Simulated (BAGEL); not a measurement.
# CH3Cl (chloromethane) at HF/def2-TZVPP (density fitting with qzvpp-jkfit)

What is the energy change on altering one bond length of CH3Cl (chloromethane) at HF/def2-TZVPP (density fitting with qzvpp-jkfit)? 

The results are computed with BAGEL 1.2.2.

16 further runs of the same task are left out: 1 that didn't finish, 15 set aside as unsound or not needed.

**What was measured.**

NIST CCCBDB quotes, for the gas: dipole moment 1.87 D.

The results are compared with them further down.

### Step 1. The structure to begin with

CH3Cl has 5 atoms, charge 0, and is taken as a singlet. SMILES: `CCl`. The coordinates come from a PBE0-D4/def2-TZVP relaxation.

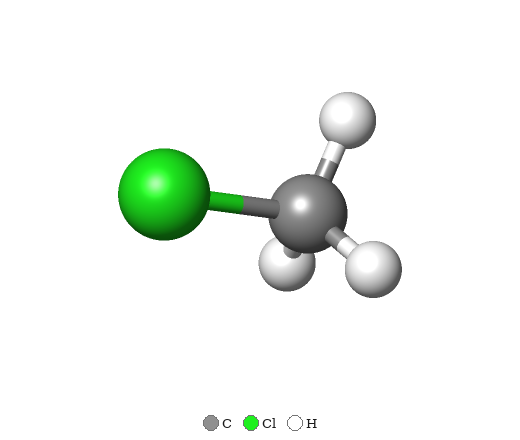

The structure, seen from a chosen angle (carbon grey, chlorine green, hydrogen white).

### Step 2. A single-point energy at HF/def2-TZVPP (density fitting with qzvpp-jkfit)

The input, calc.json:

```json
{ "bagel": [

{
  "title": "molecule",
  "basis": "tzvpp",
  "df_basis": "qzvpp-jkfit",
  "angstrom": true,
  "geometry": [
    { "atom": "C", "xyz": [   -0.120900,    0.010000,    0.051300 ] },
    { "atom": "Cl", "xyz": [    1.469400,   -0.290800,   -0.672500 ] },
    { "atom": "H", "xyz": [   -0.284800,   -0.715400,    0.844700 ] },
    { "atom": "H", "xyz": [   -0.880000,   -0.097100,   -0.720100 ] },
    { "atom": "H", "xyz": [   -0.133800,    1.019700,    0.455100 ] }
  ]
},
{
  "title": "hf"
},
{
  "title": "print",
  "file": "orbitals.molden",
  "orbitals": true
}

]}
```

The run is started by

```sh
$ BAGEL_NUM_THREADS=1 BAGEL calc.json > calc.out
```

The program printed:

```text
* using 1 threads per process

  ===============================================================
  ===============================================================

  *** Geometry ***

  { "atom" : "C", "xyz" : [     -0.228468,      0.018897,      0.096943 ] },
  { "atom" : "Cl", "xyz" : [      2.776764,     -0.549532,     -1.270841 ] },
  { "atom" : "H", "xyz" : [     -0.538194,     -1.351910,      1.596252 ] },
  { "atom" : "H", "xyz" : [     -1.662959,     -0.183492,     -1.360792 ] },
  { "atom" : "H", "xyz" : [     -0.252845,      1.926954,      0.860014 ] },

  Number of auxiliary basis functions:      257

  Since a DF basis is specified, we compute 2- and 3-index integrals:
    o Being stored without compression. Storage requirement is 0.027 GB

  Number of basis functions:      115
  Number of electrons      :       26

    * METHOD: MOLECULE                             0.08

  *** RHF ***

  === Nuclear Repulsion ===
    51.5382871537

      * DIIS with orbital gradients will be used.

  === RHF iteration (tzvpp) ===
      0       -499.09127183          0.01169037           0.02
      1       -499.13496669          0.00384962           0.02
      2       -499.14020149          0.00137481           0.02
      3       -499.14087702          0.00024968           0.02
      4       -499.14090995          0.00005764           0.02
      5       -499.14091261          0.00001500           0.02
      6       -499.14091280          0.00000559           0.02
      7       -499.14091283          0.00000180           0.02
      8       -499.14091283          0.00000051           0.02
      9       -499.14091283          0.00000015           0.02
     10       -499.14091283          0.00000004           0.02
     11       -499.14091283          0.00000001           0.02
     12       -499.14091283          0.00000000           0.02
    * SCF iteration converged.

    * Permanent dipole moment:
           (    0.734906,    -0.139017,    -0.334478) a.u.

    * METHOD: HF                                   0.37

    * METHOD: PRINT                                0.02

  ===============================================================
```

It took 0.63 s on 1 thread of Arm Neoverse V2, shared host.

### Step 3. The distorted shape at the same level

The input, hf.json:

```json
{ "bagel" : [

{
  "title" : "molecule",
  "basis" : "tzvpp",
  "df_basis" : "qzvpp-jkfit",
  "angstrom" : true,
  "geometry" : [
    { "atom" : "C", "xyz" : [   -0.038947,    0.372715,   -0.345416 ] },
    { "atom" : "Cl", "xyz" : [    1.551353,    0.071915,   -1.069216 ] },
    { "atom" : "H", "xyz" : [   -0.284800,   -0.715400,    0.844700 ] },
    { "atom" : "H", "xyz" : [   -0.798047,    0.265615,   -1.116816 ] },
    { "atom" : "H", "xyz" : [   -0.051847,    1.382415,    0.058384 ] }
  ]
},
{ "title" : "hf" },
{ "title" : "print", "file" : "orbitals.molden", "orbitals" : true }

]}
```

The run is started by

```sh
$ BAGEL_NUM_THREADS=1 BAGEL hf.json > hf.out
```

The program printed:

```text
* using 1 threads per process

  ===============================================================
  ===============================================================

  *** Geometry ***

  { "atom" : "C", "xyz" : [     -0.073599,      0.704329,     -0.652742 ] },
  { "atom" : "Cl", "xyz" : [      2.931632,      0.135900,     -2.020525 ] },
  { "atom" : "H", "xyz" : [     -0.538194,     -1.351910,      1.596252 ] },
  { "atom" : "H", "xyz" : [     -1.508090,      0.501940,     -2.110476 ] },
  { "atom" : "H", "xyz" : [     -0.097977,      2.612386,      0.110330 ] },

  Number of auxiliary basis functions:      257

  Since a DF basis is specified, we compute 2- and 3-index integrals:
    o Being stored without compression. Storage requirement is 0.027 GB

  Number of basis functions:      115
  Number of electrons      :       26

    * METHOD: MOLECULE                             0.08

  *** RHF ***

  === Nuclear Repulsion ===
    49.8780943074

      * DIIS with orbital gradients will be used.

  === RHF iteration (tzvpp) ===
      0       -499.00110253          0.01014229           0.02
      1       -499.04626354          0.00392461           0.02
      2       -499.05264197          0.00142976           0.02
      3       -499.05364078          0.00033848           0.02
      4       -499.05371585          0.00009011           0.02
      5       -499.05372643          0.00002922           0.02
      6       -499.05372742          0.00000888           0.02
      7       -499.05372751          0.00000237           0.02
      8       -499.05372751          0.00000096           0.02
      9       -499.05372751          0.00000029           0.02
     10       -499.05372751          0.00000011           0.02
     11       -499.05372751          0.00000003           0.02
     12       -499.05372751          0.00000001           0.02
     13       -499.05372751          0.00000000           0.02
    * SCF iteration converged.

    * Permanent dipole moment:
           (    0.605826,    -0.257287,    -0.140131) a.u.

    * METHOD: HF                                   0.41

    * METHOD: PRINT                                0.02

  ===============================================================
```

It took 0.64 s on 1 thread of Arm Neoverse V2, shared host.

### Step 4. What came out

At HF/def2-TZVPP (density fitting with qzvpp-jkfit):

```
                                                         quantity          value
                                        first shape: total energy  -499.14091 Eh
                                       first shape: dipole moment         2.08 D
                                         first shape: HOMO energy      -11.81 eV
                                         first shape: LUMO energy        3.89 eV
                                       first shape: HOMO–LUMO gap       15.70 eV
                                    distorted shape: total energy  -499.05373 Eh
                                   distorted shape: dipole moment         1.71 D
                                     distorted shape: HOMO energy      -11.14 eV
                                     distorted shape: LUMO energy        2.60 eV
                                   distorted shape: HOMO–LUMO gap       13.74 eV
energy change with the C1–H3 bond stretched from 1.087 to 1.631 Å       2.372 eV
```

With the C1–H3 bond stretched from 1.087 to 1.631 Å the energy rises by 2.37 eV (55 kcal/mol). The first shape isn't relaxed at this level, so the change isn't measured from a minimum. Experiment gives 1.87 D for the dipole moment (NIST CCCBDB), so the computed value is 0.21 D (11 %) too high.
